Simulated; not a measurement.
# Sensitivity of the G0W0 gap of SiC (F-43m)

A base run on SiC (F-43m), then changed inputs.

Calculated with an electronic-structure code; G0W0 on PBE, plane waves, PAW.

## 1. The starting structure

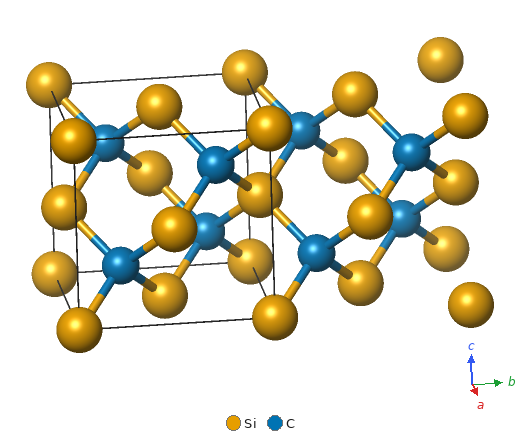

The cell as given, slightly off an axis (silicon orange, carbon blue). 1×2×1 cells are drawn. This picture shows the conventional cell, with its axes. Bonds to atoms that aren't drawn are left out. Some periodic images of atoms are drawn too.

The cell and positions come from the Crystallography Open Database and are kept as given unless a step says otherwise. The default PAW set here is soft_2. Its files were made with PBE.

## 2. The base run: 6×6×6 mesh, 61 empty bands, screening to 120 eV

Now the one-shot GW correction: screening in the RPA, then the self-energy of the levels asked for.

File input.yaml:

```yaml
crystal:
  lattice:
    - [0.0, 2.179, 2.179]
    - [2.179, 0.0, 2.179]
    - [2.179, 2.179, 0.0]
  atoms:
    - { symbol: Si, position: [0.0, 0.0, 0.0] }
    - { symbol: C, position: [0.25, 0.25, 0.25] }
kpoints:
  mp_grid: { grid: [6, 6, 6] }
hamiltonian:
  xc: pbe
scf:
  occupations: { method: fixed }
gw:
  n_empty_bands: 61
  ecut_chi: 120
  qp_bands: [v2, c2]
  qp_kpoints: band_edges
  screening: { model: contour_deformation }
```

Started as:

```bash
$ dft run input.yaml --threads 2 --pin off --max-ram 92160MiB --backend cuda --events-out ev --progress --plain --runs-dir out --devices 1 --max-vram 13GiB  # rebuilt from the run's record
```

Numbers of over 12 decimals in the logs are rounded to 6 here.

The log of the run:

```text
GPUs: using 1 of 1 available (devices: 1).
Engine: dft, x86_64-unknown-linux-gnu
Pseudopotentials: kind: paw
Pseudopotential: Si, paw, valence charge 4, recommended cutoff 420 eV (normal), Si.paw
Pseudopotential: C, paw, valence charge 4, recommended cutoff 420 eV (normal), C.paw
Functional definition: PBE
  parameter kappa = 0.804
  parameter beta = 0.066725
  exchange = pbe_x(kappa = kappa, mu = beta*pi^2/3)
  correlation = pbe_c(beta = beta)
device memory: the entry about to start is reckoned to put 0.4 GiB on a device that reports 54.3 GiB free (of which the cap on the GPU budget leaves the run 13.0 GiB)
GPU FFT provider: cuFFT
GPU libraries: cuBLAS 13.8.2, cuFFT 12.4.0, cuSOLVER 12.3.4
Crystal: 2 atoms, lattice volume = 20.692 Å³
Basis set: ecut = 420 eV, 411 PW (Γ)
Bands: 8, of which v1, the nominal top of the filled ones, is band 4 counted from 1 (3 counted from 0)
Symmetry: 24 space group operations
Space group: F-43m (ITA 216), of the structure as read, at distance tolerance 2.7e-5 Å
k-points: 16 of 216 (time reversal used)
Non-local potential: Si, projectors of the file, l = 0: 2, l = 1: 2, l = 2: 2
Non-local potential: C, projectors of the file, l = 0: 2, l = 1: 2, l = 2: 1
PAW form: soft (Blöchl's): semilocal exchange-correlation on the pseudo side does not see the compensation charge
PAW one-centre angular grid: Si, 110 points (default); XC on 64 Gauss nodes
PAW one-centre angular grid: C, 110 points (default); XC on 64 Gauss nodes
Initial density: superposition of atomic densities (neutral atoms: chi_scale 0, normalization atom), corrected by the library's trained network
Initial wavefunctions: pseudopotential atomic-orbital guess
GPU buffer pool allocated for 13824 grid points (all kernels)
GPU transforms: local potential and band sums: pruned to the plane-wave sphere, on 24×24×24
Functional: x = pbe(κ = 0.804, μ = 0.219515), c = pbe(β = 0.066725)
SCF iter   1: F=—  HF=-887.146339 eV  |F-HF|=—  |Δ(HF+E_count)|=         —  Δρ=1.78e-3  dr2=5.83e-4  ethr=1.77e-3  ⟨swp⟩=4.1  Hψ=901  notcnv=0  defer=24
preconditioner: auto → none  [insulator: Δε(μ)=1.336 eV  Ē_g=14.039 eV  n_scr=0 (ndim 8)  ℏωp=23.1 eV  f_vac=0.000  ε∞_Penn≈3.7]
SCF iter   2: F=—  HF=-887.146470 eV  |F-HF|=—  |Δ(HF+E_count)|=   1.31e-4  Δρ=6.79e-4  dr2=4.79e-5  ethr=7.29e-6  ⟨swp⟩=2.2  Hψ=346  notcnv=0  defer=27
SCF iter   3: F=—  HF=-887.146491 eV  |F-HF|=—  |Δ(HF+E_count)|=   2.16e-5  Δρ=3.28e-4  dr2=4.56e-6  ethr=5.98e-7  ⟨swp⟩=2.8  Hψ=196  notcnv=0  defer=19
SCF iter   4: F=—  HF=-887.146516 eV  |F-HF|=—  |Δ(HF+E_count)|=   2.43e-5  Δρ=3.42e-5  dr2=1.60e-7  ethr=5.69e-8  ⟨swp⟩=2.2  Hψ=196  notcnv=0  defer=27
iter 5 did not close the SCF: its close was put off for the readings that it lacked (scf_convergence_deferred on its scf_iter line)
[...]
E_nonlocal   = 51.834139
  E_hartree    = 32.102573
  E_xc         = -105.505659
  E_vxc        = -109.373697  (∫ρ·V_xc dr)
  E_paw        = -612.101628  (= ΣΔE_a)
  E_vpaw       = -9.226592  (= ΣTr[D̂ρ^β])
  E_aug_tail   = 0.000011  (compensation charges beyond the density's cutoff)
  E_ewald      = -284.783780
  E_smearing   = -0.000000  (= −TS)
  E_closure    = 0.000000  (closes the sum)
  Σ components = -887.146516   (vs F -887.146516, Δ=0.00e0)
--- Band table (eV; the first three rows and the last of 16) ---
  k-point 0: bands = ["-5.9201", "9.4871", "9.4871", "9.4871", "15.6996", "16.7903", "16.7903", "16.7903"]
  k-point 1: bands = ["-5.3807", "7.1151", "9.1573", "9.1573", "15.8186", "17.3075", "17.3075", "17.8290"]
  k-point 2: bands = ["-3.8537", "3.3097", "8.6428", "8.6428", "15.1636", "17.1254", "17.1254", "19.3926"]
  k-point 15: bands = ["-0.7298", "2.1944", "4.9788", "5.1038", "13.4762", "16.5757", "20.3073", "21.6879"]
--- G₀W₀: contour deformation, 7 samples at zero and on the imaginary axis and 2 off it, 216 q-points, 61 empty bands' worth ---
  eigenvalues of the whole cell's RPA ε∞ on this k-mesh (on a slab, of 1 + 4πα/V) = 7.1484, 7.1484, 7.1484; static W/v taken at q = 0 is 0.139892
  bands read: the sum over 65 bands ends inside a degenerate multiplet in 1 slot, whose members it reads at an even weight; the widest, k=0: bands 65 to 67 (counted from 1) at 1/3 each
  gw.qp_kpoints: band_edges: 9 of 16 stored k-points solved, in 1 pass; an edge of the gap read off the rows below is read off those points alone
    valence top: of the k-points left out ik 7 came nearest to being solved in a further pass, in band 4 (counted from 1, as in the quasiparticle table): it holds the edge there only if its correction is more favourable than any solved in that band by at least 1.152 eV; those differ by 0.250 eV
    conduction bottom: of the k-points left out ik 10 came nearest to being solved in a further pass, in band 5 (counted from 1, as in the quasiparticle table): it holds the edge there only if its correction is more favourable than any solved in that band by at least 1.372 eV; those differ by 0.379 eV
    ik  band        ε_KS         Σx   Σc(E_QP)       V_xc       Z   E_QP_lin       E_QP  E_QP is
     0     3      9.4871   -18.3487     2.1403   -15.7263  0.7904     9.0035     9.0051  root
     0     4      9.4871   -18.3487     2.1403   -15.7263  0.7904     9.0035     9.0051  root
     0     5     15.6996    -9.6213    -5.1905   -15.4181  0.7824    16.3098    16.3059  root
     0     6     16.7903    -8.0579    -5.1374   -13.8556  0.7976    17.4547    17.4506  root
     1     3      9.1573   -18.3775     2.2155   -15.6509  0.7893     8.6444     8.6462  root
     1     4      9.1573   -18.3775     2.2155   -15.6509  0.7893     8.6444     8.6462  root
     1     5     15.8186    -8.8265    -5.0551   -14.4819  0.7935    16.4221    16.4189  root
     1     6     17.3075    -7.8659    -5.3208   -13.8664  0.7921    17.9917    17.9872  root
[...]
12     3      6.2987   -18.5907     3.0620   -14.7968  0.7706     5.5605     5.5668  root
    12     4      6.2987   -18.5907     3.0620   -14.7968  0.7706     5.5605     5.5668  root
    12     5     10.8405    -7.1389    -3.9404   -11.3461  0.8180    11.1077    11.1073  root
    12     6     13.8070    -7.4324    -4.4274   -12.3162  0.8203    14.2647    14.2634  root
[key lines of the parts left out:]
SCF converged after 6 iterations
Free energy (F): -887.146516 eV
Fermi energy:    9.487149 eV
```

Run time: 5.8 s. Hardware: 1 × NVIDIA H100 80GB HBM3 (shared by 6 runs) with 2 threads of AMD EPYC 7R13 (Zen 3), shared host; peak memory 0.99 GiB; 7.5 s of CPU time.

The column dr2 measures how far the density is from self-consistency, as an energy; F and HF (Harris–Foulkes) agree once it is small.

This step gave:

```
bands summed                                 : 65
RPA ε∞ on this mesh (eigenvalues)            : 7.148, 7.148, 7.148
plane waves in the screening matrix          : 59
q-points in the mesh                         : 216
G0W0 gap on the mesh                         : 2.102 eV
k of the valence top                         : 0, 0, 0
k of the conduction bottom                   : 0, -0.5, -0.5
starting gap on the mesh                     : 1.353 eV
Z at the valence top                         : 0.7904
Z at the conduction bottom                   : 0.8180
least direct G0W0 gap on the computed points : 5.541 eV
```

The gap on the mesh goes from 1.35 eV to 2.10 eV, a correction of +0.75 eV. Between the two edge states, bare exchange in place of the xc potential would open the gap by 6.83 eV, and correlation takes back 6.08 eV.

## 3. Variant: coarser q mesh

input.yaml, as its differences from that of step 2:

```diff
@@ -15,4 +15,4 @@
 gw:
-  n_empty_bands: 61
-  ecut_chi: 120
+  n_empty_bands: 46
+  ecut_chi: 100
   qp_bands: [v2, c2]
@@ -20 +20,2 @@
   screening: { model: contour_deformation }
+  q_mesh: [3, 3, 3]
```

The log of the run:

```text
GPUs: using 1 of 1 available (devices: 1).
[...]
GPU FFT provider: cuFFT
GPU libraries: cuBLAS 13.8.2, cuFFT 12.4.0, cuSOLVER 12.3.4
Crystal: 2 atoms, lattice volume = 20.692 Å³
Basis set: ecut = 420 eV, 411 PW (Γ)
Bands: 8, of which v1, the nominal top of the filled ones, is band 4 counted from 1 (3 counted from 0)
[... 1 set-up line as in the run before ...]
[...]
k-points: 16 of 216 (time reversal used)
[...]
GPU buffer pool allocated for 13824 grid points (all kernels)
[...]
SCF iter   1: F=—  HF=-887.146339 eV  |F-HF|=—  |Δ(HF+E_count)|=         —  Δρ=1.78e-3  dr2=5.83e-4  ethr=1.77e-3  ⟨swp⟩=4.1  Hψ=901  notcnv=0  defer=24
[...]
SCF iter   6: F=-887.146516 eV  HF=-887.146516 eV  |F-HF|=1.10e-11  |Δ(HF+E_count)|=   2.32e-9  Δρ=2.88e-7  dr2=1.11e-11  ethr=1.12e-11  ⟨swp⟩=3.4  Hψ=657  notcnv=0
SCF 1 converged in 6 iterations: F = -887.146516 eV  dr2 = 1.11e-11
[...]
NSCF: frozen V_eff on 16 k-points, pencils in batches of 32, up to order 32
[...]
NSCF: frozen V_eff on 16 k-points
G₀W₀ screening: q 1/4
[... further progress lines ...]
[...]
SCF converged after 6 iterations
Free energy (F): -887.146516 eV
[...]
Internal energy: -887.146516 eV  (E = F + TS)
E sigma→0 (E₀):  -887.146516 eV
Fermi energy:    9.487149 eV
[...]
--- Band table (eV; the first three rows and the last of 16) ---
[...]
0     3      9.4871   -18.9743     2.7986   -15.7263  0.7854     9.0362     9.0378  root
     0     4      9.4871   -18.9743     2.7986   -15.7263  0.7854     9.0362     9.0378  root
     0     5     15.6996    -9.2147    -5.4927   -15.4181  0.7732    16.4164    16.4103  root
     0     6     16.7903    -7.7805    -5.3237   -13.8556  0.7917    17.5462    17.5417  root
     1     3      9.1573   -18.8708     2.7731   -15.6509  0.7853     8.7089     8.7105  root
     1     4      9.1573   -18.8708     2.7731   -15.6509  0.7853     8.7089     8.7105  root
     1     5     15.8186    -8.4023    -5.3507   -14.4819  0.7855    16.5518    16.5475  root
     1     6     17.3075    -7.7311    -5.3854   -13.8664  0.7906    18.0638    18.0575  root
[...]
12     3      6.2987   -19.0423     3.5643   -14.7968  0.7669     5.6115     5.6175  root
    12     4      6.2987   -19.0423     3.5643   -14.7968  0.7669     5.6115     5.6175  root
    12     5     10.8405    -6.7332    -4.2826   -11.3461  0.8112    11.1715    11.1708  root
    12     6     13.8070    -7.0744    -4.7047   -12.3162  0.8135    14.3463    14.3441  root
```

Wall time 4.8 s (1 × NVIDIA H100 80GB HBM3 (shared by 6 runs) with 2 threads); peak memory 0.98 GiB.

Against the base:

```csv
setting,base,variant
empty bands,61,46
screening cutoff (eV),120,100
q mesh,-,"[3, 3, 3]"
```

```
                                    quantity  variant   base
                    starting gap on the mesh    1.353  1.353
                        G0W0 gap on the mesh    2.133  2.102
least direct G0W0 gap on the computed points    5.553  5.541
                        Z at the valence top    0.785  0.790
                  Z at the conduction bottom    0.811  0.818
```

## 4. What came out

| Item | Value |
| --- | --- |
| base | 2.10 eV, 5.8 s |
| coarser q mesh | 2.13 eV, 4.8 s |

In words: Coarser q mesh: the gap moves by +0.03 eV; such settings are too crude to quote. The variant differs from the base in empty bands, screening cutoff and q mesh together, so the change can't be laid to one of them. All runs here use a coarse mesh and modest cutoffs; they test settings and are not final values.

[Paths, hosts, dates, memory and timing lines, banners, echoed tables and standing remarks are left out of the program output.]

[Logs are printed without paths, hosts, clocks, repeated set-up lines and the standing remarks that a program may print on its own settings, such as how far it seeks lower states.]

[Runs of the session that timed out or met a known fault of the program may be left out.]

[Cells called generated may have been cut or substituted from an entry of the Crystallography Open Database or the Materials Project.]

[Hosts, paths, dates, database ids (printed as entryN), source tags and the programs' standing remarks are cut or masked in the printed files.]
